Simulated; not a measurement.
# GaP₂H+ (doublet): correlated methods under varied settings

What do other methods and options give for GaP₂H+ (doublet) at this geometry, and how long do they take?

Method: the settings change from run to run; program: unnamed code, Gaussian basis.

23 further runs of the same task are left out: 5 for a known fault of the program, 7 that didn't finish, 11 set aside as unsound or not needed.

## (1) What is computed

The geometry is a PBE0/def2-TZVP stationary point (not a proven minimum) of the parent state, kept for this charge and spin. No spin-orbit coupling is included. The filled d shell of Ga may be among the frozen orbitals whatever the setting's name suggests; the logs give the count.

4 atoms, charge 1, spin multiplicity 2.

Atoms are counted from 1 here; the program's logs count them from 0.

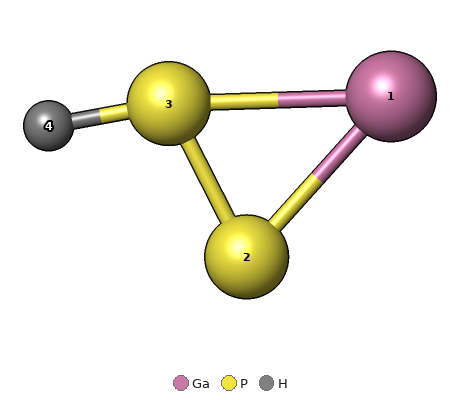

The geometry (gallium pink, phosphorus yellow, hydrogen grey); atoms are numbered from 1 in the order of the file.

Coordinates:

```xyz
4

Ga    0.0000   -0.0766    1.1273
P     0.0000    1.1042   -1.1100
P     0.0000   -0.8949   -1.3383
H     0.0000   -1.1368   -2.7477
```

## (2) MP2 on ROHF/STO-3G

Input file in.yaml:

```yaml
crystal:
  periodic: [false, false, false]
  atoms:
    - {symbol: Ga, position_ang: [0.000000, -0.076559, 1.127333]}
    - {symbol: P, position_ang: [0.000000, 1.104224, -1.109985]}
    - {symbol: P, position_ang: [0.000000, -0.894896, -1.338266]}
    - {symbol: H, position_ang: [0.000000, -1.136760, -2.747692]}
basis:
  gaussian: {orbitals: STO-3G}
total_charge: 1
magnetization: {spin_polarized: false, initial_magnetization: 1}
correlation: {method: mp2, electrons: all}
scf: {lower_state_search: off}
```

The run is started by

```bash
dft run in.yaml --threads 1 --pin off --events-out ev --progress --plain --max-ram 2393MiB
```

Output:

```text
Functional definition: HF
  name "HF"
  cite "Fock, Z. Phys. 61, 126 (1930) doi:10.1007/BF01340294"
  parent pbe
  exchange = exact_x
  correlation = 0
these checks for a lower state are left out or cut short: stability, starts, cluster_reference, orbital_swaps, neighbouring_geometries, increment
379 factors; integrals over basis functions are off by at most 5.0e-5 eV
mean field evaluation 1: about -70069.1351 eV, gradient 1.1e1 eV
mean field evaluation 2: about -70069.1596 eV, gradient 1.1e1 eV
mean field evaluation 4: about -70071.0492 eV, gradient 8.2e0 eV
mean field evaluation 8: about -70071.0494 eV, gradient 8.2e0 eV
mean field evaluation 16: about -70073.9953 eV, gradient 5.5e-6 eV
mean field -70073.99525690 eV, -2575.1718278313 hartree, gradient 9.3e-6 eV, S^2 0.750000; 0 other end points of the search recorded, 0 dependent functions left out
reference -70073.99525690 eV, -2575.1718278313 hartree; 31, 30 occupied and 6, 7 virtual orbitals, 379 factors
second order -4.22139190 eV of doubles, -0.00232767 eV of singles
Total energy: -70078.21897648 eV, -2575.3270466626 hartree
Checks for a lower state left out: stability, starts, cluster_reference, orbital_swaps, neighbouring_geometries, increment
```

Wall time 0.33 s (1 thread of Arm Neoverse V2, shared host).

## (3) MP2 on UHF/def2-SVP

in.yaml: that of step 2 with these lines changed.

```diff
@@ -8,6 +8,6 @@
 basis:
-  gaussian: {orbitals: STO-3G}
+  gaussian: {orbitals: def2-SVP}
 total_charge: 1
-magnetization: {spin_polarized: false, initial_magnetization: 1}
-correlation: {method: mp2, electrons: all}
-scf: {lower_state_search: off}
+magnetization: {spin_polarized: true, initial_magnetization: 1}
+correlation: {method: mp2, electrons: outside_noble_gas}
+output: {forces: true}
```

Same command.

Output (excerpt; [...] marks lines left out):

```text
Functional definition: HF
  name "HF"
  cite "Fock, Z. Phys. 61, 126 (1930) doi:10.1007/BF01340294"
  parent pbe
[...]
688 factors; integrals over basis functions are off by at most 1.4e-3 eV
[...]
mean field -70874.13584202 eV, -2604.5764519794 hartree, gradient 1.7e-6 eV, S^2 1.203214; 3 other end points of the search recorded, 0 dependent functions left out
24 core orbitals not correlated: weight in the atoms' cores, before any rotation towards them, 0.998 or more for the frozen orbitals, at most 0.002 for the correlated occupied ones
reference -70874.13584202 eV, -2604.5764519794 hartree; 7, 6 occupied and 42, 43 virtual orbitals, 688 factors
second order -6.28926357 eV of doubles, -0.00000000 eV of singles
[...]
Total energy: -70880.42510559 eV, -2604.8075781525 hartree
Atom 0 at     0.000000    -0.076559     1.127333 Å, force    -0.000000     0.177732     0.658765 eV/Å
Atom 1 at     0.000000     1.104224    -1.109985 Å, force     0.000000    -0.411396    -0.227767 eV/Å
Atom 2 at     0.000000    -0.894896    -1.338266 Å, force     0.000000     0.020676    -0.594930 eV/Å
Atom 3 at     0.000000    -1.136760    -2.747692 Å, force    -0.000000     0.212989     0.163933 eV/Å
Dipole moment:    -0.000000    -0.077170    -0.062294 e Å
```

It took 5.5 s on 1 thread of Arm Neoverse V2, shared host.

From the report: ⟨S²⟩ of the determinant 1.203 (pure doublet: 0.75).

## (4) BCCD(T) on UHF/cc-pVDZ

in.yaml: that of step 3 with these lines changed.

```diff
@@ -8,6 +8,5 @@
 basis:
-  gaussian: {orbitals: def2-SVP}
+  gaussian: {orbitals: cc-pVDZ}
 total_charge: 1
 magnetization: {spin_polarized: true, initial_magnetization: 1}
-correlation: {method: mp2, electrons: outside_noble_gas}
-output: {forces: true}
+correlation: {method: bccd_t, electrons: outside_noble_gas, diis_vectors: 2}
```

The command is unchanged.

Output (excerpt; [...] marks lines left out):

```text
Functional definition: HF
  name "HF"
  cite "Fock, Z. Phys. 61, 126 (1930) doi:10.1007/BF01340294"
  parent pbe
[...]
753 factors; integrals over basis functions are off by at most 1.2e-3 eV
[...]
mean field -70886.05049242 eV, -2605.0143073055 hartree, gradient 4.4e-6 eV, S^2 1.191188; 10 other end points of the search recorded, 0 dependent functions left out
determinant -70886.05049242 eV, -2605.0143073055 hartree, with singles and doubles -70893.77710369 eV, -2605.2982550324 hartree
determinant -70885.86908046 eV, -2605.0076405392 hartree, with singles and doubles -70893.76743185 eV, -2605.2978995988 hartree
determinant -70884.09376733 eV, -2604.9423989850 hartree, with singles and doubles -70890.99878317 eV, -2605.1961536367 hartree
determinant -70883.99046685 eV, -2604.9386027623 hartree, with singles and doubles -70891.58257961 eV, -2605.2176077600 hartree
determinant -70883.94019194 eV, -2604.9367551933 hartree, with singles and doubles -70891.37337109 eV, -2605.2099194887 hartree
determinant -70883.49057605 eV, -2604.9202321143 hartree, with singles and doubles -70891.36725122 eV, -2605.2096945879 hartree
determinant -70886.05049242 eV, -2605.0143073055 hartree, with singles and doubles -70893.78838020 eV, -2605.2986694365 hartree
determinant -70885.86908046 eV, -2605.0076405392 hartree, with singles and doubles -70893.77574680 eV, -2605.2982051679 hartree
24 core orbitals not correlated: weight in the atoms' cores, before any rotation towards them, 0.998 or more for the frozen orbitals, at most 0.002 for the correlated occupied ones
reference -70885.86908046 eV, -2605.0076405392 hartree; 7, 6 occupied and 37, 38 virtual orbitals, 753 factors
second order -6.60479498 eV of doubles, -0.00000000 eV of singles
cycle   1  -7.89734770 eV  change    9.3e-3 eV  update   3.3e-2
[...]
cycle  22  -7.90688929 eV  change    1.5e-6 eV  update   5.7e-6
perturbative correction -0.42710889 eV, -0.0156959621 hartree
Total energy: -70894.20307864 eV, -2605.3139093233 hartree
```

Wall time 29 s (1 thread of Arm Neoverse V2, shared host).

From the report: ⟨S²⟩ of the determinant 0.990 (pure doublet: 0.75); correlation -8.3340 eV; largest double amplitude 0.14.

## (5) CISD/6-31G*

in.yaml: that of step 4 with these lines changed.

```diff
@@ -8,5 +8,5 @@
 basis:
-  gaussian: {orbitals: cc-pVDZ}
+  gaussian: {orbitals: "6-31G*"}
 total_charge: 1
-magnetization: {spin_polarized: true, initial_magnetization: 1}
-correlation: {method: bccd_t, electrons: outside_noble_gas, diis_vectors: 2}
+magnetization: {spin_polarized: false, initial_magnetization: 1}
+correlation: {active_space: {ras: {orbitals: [11, 1, 44], electrons: 23, max_holes: 2, max_particles: 2}, fixed_orbitals: true}}
```

Same command.

Output:

```text
Functional definition: HF
  name "HF"
  cite "Fock, Z. Phys. 61, 126 (1930) doi:10.1007/BF01340294"
  parent pbe
  exchange = exact_x
  correlation = 0
676 factors; integrals over basis functions are off by at most 8.8e-4 eV
mean field evaluation 1: about -70876.4289 eV, gradient 1.5e1 eV
mean field evaluation 2: about -70876.4740 eV, gradient 1.5e1 eV
mean field evaluation 4: about -70877.6685 eV, gradient 1.9e0 eV
mean field evaluation 8: about -70877.6915 eV, gradient 2.2e-1 eV
mean field evaluation 16: about -70874.8180 eV, gradient 1.4e1 eV
mean field evaluation 32: about -70877.3869 eV, gradient 1.9e0 eV
mean field -70877.69399984 eV, -2604.7072118676 hartree, gradient 1.5e-6 eV, S^2 0.750000; 3 other end points of the search recorded, 0 dependent functions left out
reference -70877.69399984 eV, -2604.7072118676 hartree; 31, 30 occupied and 44, 45 virtual orbitals, 676 factors
state -70888.29931670 eV, -2605.0969500738 hartree
Total energy: -70888.29931670 eV, -2605.0969500738 hartree
```

Wall time 43 s (1 thread of Arm Neoverse V2, shared host); peak memory 0.36 GiB.

From the report: 309,617 determinants.

## (6) HF/cc-pVDZ

in.yaml: that of step 5 with these lines changed.

```diff
@@ -8,5 +8,7 @@
 basis:
-  gaussian: {orbitals: "6-31G*"}
+  gaussian: {orbitals: cc-pVDZ}
 total_charge: 1
 magnetization: {spin_polarized: false, initial_magnetization: 1}
-correlation: {active_space: {ras: {orbitals: [11, 1, 44], electrons: 23, max_holes: 2, max_particles: 2}, fixed_orbitals: true}}
+hamiltonian: {xc: hf, pseudopotentials: {relativity: scalar}}
+scf: {lower_state_search: light}
+output: {forces: true, orbitals: {seedname: orbitals}}
```

The command is unchanged.

Output (excerpt; [...] marks lines left out):

```text
Functional definition: HF
  name "HF"
  cite "Fock, Z. Phys. 61, 126 (1930) doi:10.1007/BF01340294"
  parent pbe
[...]
754 factors; integrals over basis functions are off by at most 1.2e-3 eV
[...]
mean field -71334.55187042 eV, -2621.4964289421 hartree, gradient 2.2e-5 eV, S^2 0.750000; 2 other end points of the search recorded, 0 dependent functions left out
[...]
reference -71334.55187042 eV, -2621.4964289421 hartree; 31, 30 occupied and 37, 38 virtual orbitals, 754 factors
Total energy: -71334.55187042 eV, -2621.4964289421 hartree
Relativity: scalar
Atom 0 at     0.000000    -0.076559     1.127333 Å, force    -0.000000    -0.045549     1.698845 eV/Å
Atom 1 at     0.000000     1.104224    -1.109985 Å, force     0.000000     0.284479    -0.829066 eV/Å
Atom 2 at     0.000000    -0.894896    -1.338266 Å, force    -0.000000    -0.441997    -1.144309 eV/Å
Atom 3 at     0.000000    -1.136760    -2.747692 Å, force     0.000000     0.203067     0.274529 eV/Å
Dipole moment:     0.000000    -0.082194    -0.094213 e Å
```

Wall time 2.4 s (1 thread of Arm Neoverse V2, shared host).

## (7) CCSDT on UHF/6-31G

Input file in.yaml:

```yaml
crystal:
  periodic: [false, false, false]
  atoms:
    - {symbol: Ga, position_ang: [0.000000, -0.076559, 1.127333]}
    - {symbol: P, position_ang: [0.000000, 1.104224, -1.109985]}
    - {symbol: P, position_ang: [0.000000, -0.894896, -1.338266]}
    - {symbol: H, position_ang: [0.000000, -1.136760, -2.747692]}
basis:
  gaussian: {orbitals: 6-31G}
total_charge: 1
magnetization: {spin_polarized: true, initial_magnetization: 1}
correlation: {method: ccsdt, electrons: outside_noble_gas}
```

The command is unchanged.

Output (excerpt; [...] marks lines left out):

```text
Functional definition: HF
  name "HF"
  cite "Fock, Z. Phys. 61, 126 (1930) doi:10.1007/BF01340294"
  parent pbe
[...]
1030 factors; integrals over basis functions are off by at most 1.4e-7 eV
[...]
mean field -70874.73317585 eV, -2604.5984035928 hartree, gradient 2.9e-6 eV, S^2 1.300260; 16 other end points of the search recorded, 0 dependent functions left out
determinant -70874.73317585 eV, -2604.5984035928 hartree, with singles and doubles -70879.01755446 eV, -2604.7558516026 hartree
determinant -70874.40403699 eV, -2604.5863079630 hartree, with singles and doubles -70879.00972310 eV, -2604.7555638057 hartree
determinant -70872.95470901 eV, -2604.5330461421 hartree, with singles and doubles -70877.44662147 eV, -2604.6981208800 hartree
determinant -70872.67784410 eV, -2604.5228715442 hartree, with singles and doubles -70876.10116281 eV, -2604.6486761863 hartree
[...]
determinant -70874.73317585 eV, -2604.5984035928 hartree, with singles and doubles -70879.03164207 eV, -2604.7563693129 hartree
determinant -70874.40403699 eV, -2604.5863079630 hartree, with singles and doubles -70879.01623345 eV, -2604.7558030564 hartree
determinant -70874.38670875 eV, -2604.5856711616 hartree, with singles and doubles -70879.01776097 eV, -2604.7558591920 hartree
determinant -70874.38670875 eV, -2604.5856711616 hartree, with singles and doubles -70879.01843682 eV, -2604.7558840289 hartree
24 core orbitals not correlated: weight in the atoms' cores, before any rotation towards them, 0.994 or more for the frozen orbitals, at most 0.005 for the correlated occupied ones
reference -70874.73317585 eV, -2604.5984035928 hartree; 7, 6 occupied and 26, 27 virtual orbitals, 1030 factors
second order -3.03547688 eV of doubles, -0.00000000 eV of singles
cycle   1  -3.55177389 eV  change   -5.2e-1 eV  update   1.2e-1
[...]
cycle  22  -4.46387624 eV  change   -4.2e-7 eV  update   1.5e-6
Total energy: -70879.19705209 eV, -2604.7624480188 hartree
```

Wall time 49 s (1 thread of Arm Neoverse V2, shared host).

From the report: ⟨S²⟩ of the determinant 1.300 (pure doublet: 0.75); correlation -4.4639 eV; T1 0.076; largest double amplitude 0.17. The determinant is far from a pure spin state, so its energy mixes those of several spin states (harmless only where they are near-degenerate, as at dissociation).

## (8) CCSD(T) on ROHF/cc-pVDZ

in.yaml: that of step 7 with these lines changed.

```diff
@@ -8,5 +8,7 @@
 basis:
-  gaussian: {orbitals: 6-31G}
+  gaussian: {orbitals: cc-pVDZ}
 total_charge: 1
-magnetization: {spin_polarized: true, initial_magnetization: 1}
-correlation: {method: ccsdt, electrons: outside_noble_gas}
+magnetization: {spin_polarized: false, initial_magnetization: 1}
+hamiltonian: {pseudopotentials: {relativity: scalar}}
+correlation: {method: ccsd_t, electrons: valence}
+accuracy: high
```

The command is unchanged.

Output (excerpt; [...] marks lines left out):

```text
Functional definition: HF
  name "HF"
  cite "Fock, Z. Phys. 61, 126 (1930) doi:10.1007/BF01340294"
  parent pbe
[...]
1446 factors; integrals over basis functions are off by at most 4.6e-9 eV
[...]
mean field -71334.55200476 eV, -2621.4964338791 hartree, gradient 2.1e-8 eV, S^2 0.750000; 5 other end points of the search recorded, 0 dependent functions left out
[...]
determinant -71334.55200476 eV, -2621.4964338791 hartree, with singles and doubles -71343.17833495 eV, -2621.8134456661 hartree
determinant -71332.84726723 eV, -2621.4337859303 hartree, with singles and doubles -71341.00663902 eV, -2621.7336373127 hartree
determinant -71332.72898825 eV, -2621.4294392580 hartree, with singles and doubles -71341.50862577 eV, -2621.7520849858 hartree
determinant -71332.21028899 eV, -2621.4103774117 hartree, with singles and doubles -71340.74928904 eV, -2621.7241798755 hartree
19 core orbitals not correlated: weight in the atoms' cores, before any rotation towards them, 1.000 or more for the frozen orbitals, at most 0.000 for the correlated occupied ones
reference -71334.55200476 eV, -2621.4964338791 hartree; 12, 11 occupied and 37, 38 virtual orbitals, 1446 factors
second order -7.52615519 eV of doubles, -0.09777653 eV of singles
cycle   1  -8.62586494 eV  change    4.7e-4 eV  update   1.4e-3
[...]
cycle  25  -8.62619942 eV  change    1.9e-9 eV  update  9.3e-10
perturbative correction -0.44966072 eV, -0.0165247266 hartree
Total energy: -71343.62786490 eV, -2621.8299655872 hartree
Relativity: scalar
```

Wall time 31 s (1 thread of Arm Neoverse V2, shared host); peak memory 0.33 GiB.

From the report: correlation -9.0759 eV; T1 0.021; largest double amplitude 0.14.

## (9) BCCD(T)/6-31G

in.yaml: that of step 8 with these lines changed.

```diff
@@ -8,7 +8,6 @@
 basis:
-  gaussian: {orbitals: cc-pVDZ}
+  gaussian: {orbitals: 6-31G}
 total_charge: 1
 magnetization: {spin_polarized: false, initial_magnetization: 1}
-hamiltonian: {pseudopotentials: {relativity: scalar}}
-correlation: {method: ccsd_t, electrons: valence}
-accuracy: high
+hamiltonian: {xc: {name: PBE}}
+correlation: {method: bccd_t, electrons: outside_noble_gas}
```

Same command.

Output (excerpt; [...] marks lines left out):

```text
Functional definition: PBE
  name "PBE"
  cite "Perdew, Burke & Ernzerhof, Phys. Rev. Lett. 77, 3865 (1996) doi:10.1103/PhysRevLett.77.3865"
  parent pbe
[...]
562 factors; integrals over basis functions are off by at most 3.7e-4 eV
[...]
mean field -70935.04199743 eV, -2606.8147119071 hartree, gradient 2.7e-6 eV, S^2 0.750000; 2 other end points of the search recorded, 0 dependent functions left out
[...]
unrestricted determinant -70874.73280000 eV, -2604.5983897805 hartree, S^2 1.3004
24 core orbitals not correlated: weight in the atoms' cores, before any rotation towards them, 0.994 or more for the frozen orbitals, at most 0.004 for the correlated occupied ones
reference -70873.51738980 eV, -2604.5537242796 hartree; 7, 6 occupied and 26, 27 virtual orbitals, 562 factors
second order -4.32490479 eV of doubles, -0.41971607 eV of singles
cycle   1  -4.88134941 eV  change   -1.5e-1 eV  update   9.4e-2
[...]
cycle  13  -5.21083397 eV  change   -1.6e-6 eV  update   1.4e-5
perturbative correction -0.16268848 eV, -0.0059786913 hartree
Total energy: -70878.89091225 eV, -2604.7511975874 hartree
```

It took 5.5 s on 1 thread of Arm Neoverse V2, shared host.

From the report: correlation -5.3735 eV; largest double amplitude 0.18.

## (10) HF/cc-pVDZ

Input file in.yaml:

```yaml
crystal:
  periodic: [false, false, false]
  atoms:
    - {symbol: Ga, position_ang: [0.000000, -0.076559, 1.127333]}
    - {symbol: P, position_ang: [0.000000, 1.104224, -1.109985]}
    - {symbol: P, position_ang: [0.000000, -0.894896, -1.338266]}
    - {symbol: H, position_ang: [0.000000, -1.136760, -2.747692]}
basis:
  gaussian: {orbitals: cc-pVDZ}
total_charge: 1
magnetization: {spin_polarized: true, initial_magnetization: 1}
hamiltonian: {xc: hf}
scf: {lower_state_search: full}
output: {orbitals: {seedname: orbitals}}
```

Same command.

Output (excerpt; [...] marks lines left out):

```text
Functional definition: HF
  name "HF"
  cite "Fock, Z. Phys. 61, 126 (1930) doi:10.1007/BF01340294"
  parent pbe
[...]
753 factors; integrals over basis functions are off by at most 1.2e-3 eV
[...]
mean field -70886.05049242 eV, -2605.0143073055 hartree, gradient 2.4e-5 eV, S^2 1.191189; 12 other end points of the search recorded, 0 dependent functions left out
reference -70886.05049242 eV, -2605.0143073055 hartree; 31, 30 occupied and 37, 38 virtual orbitals, 753 factors
Total energy: -70886.05049242 eV, -2605.0143073055 hartree
```

It took 10 s on 1 thread of Arm Neoverse V2, shared host.

From the report: ⟨S²⟩ of the determinant 1.191 (pure doublet: 0.75).

## (11) All runs side by side

Where basis and cores are those of an earlier UCCSDT(Q)/cc-pVDZ run (-70894.2820 eV), and the state is the same kind, the miss against it is given.

```
                                   level         correlated  functions  energy (eV)  from UCCSDT(Q) (meV)    time
                      MP2 on ROHF/STO-3G                all         37  -70078.2190                        0.33 s
                     MP2 on UHF/def2-SVP  outside noble gas         73  -70880.4251                         5.5 s
                  BCCD(T) on UHF/cc-pVDZ  outside noble gas         68  -70894.2031                  78.9    29 s
                             CISD/6-31G*            valence         75  -70888.2993                          43 s
             HF/cc-pVDZ (relativity set)                            68  -71334.5519                         2.4 s
                      CCSDT on UHF/6-31G  outside noble gas         57  -70879.1971                          49 s
CCSD(T) on ROHF/cc-pVDZ (relativity set)            valence         68  -71343.6279                          31 s
         BCCD(T)/6-31G (on PBE orbitals)  outside noble gas         57  -70878.8909                         5.5 s
                              HF/cc-pVDZ                            68  -70886.0505                8231.5    10 s
```

## (12) Results

| quantity | value |
| --- | --- |
| runs | 9 |
| quickest | MP2 on ROHF/STO-3G, 0.33 s |
| slowest | CCSDT on UHF/6-31G, 49 s |

In words: Total energies in different bases, with other cores or another treatment of relativity can't be set against each other. CCSDT on UHF/6-31G took 147 times as long as MP2 on ROHF/STO-3G; the jobs differ in more than the method. Hartree-Fock, CASSCF and CASCI lack dynamic correlation by design.
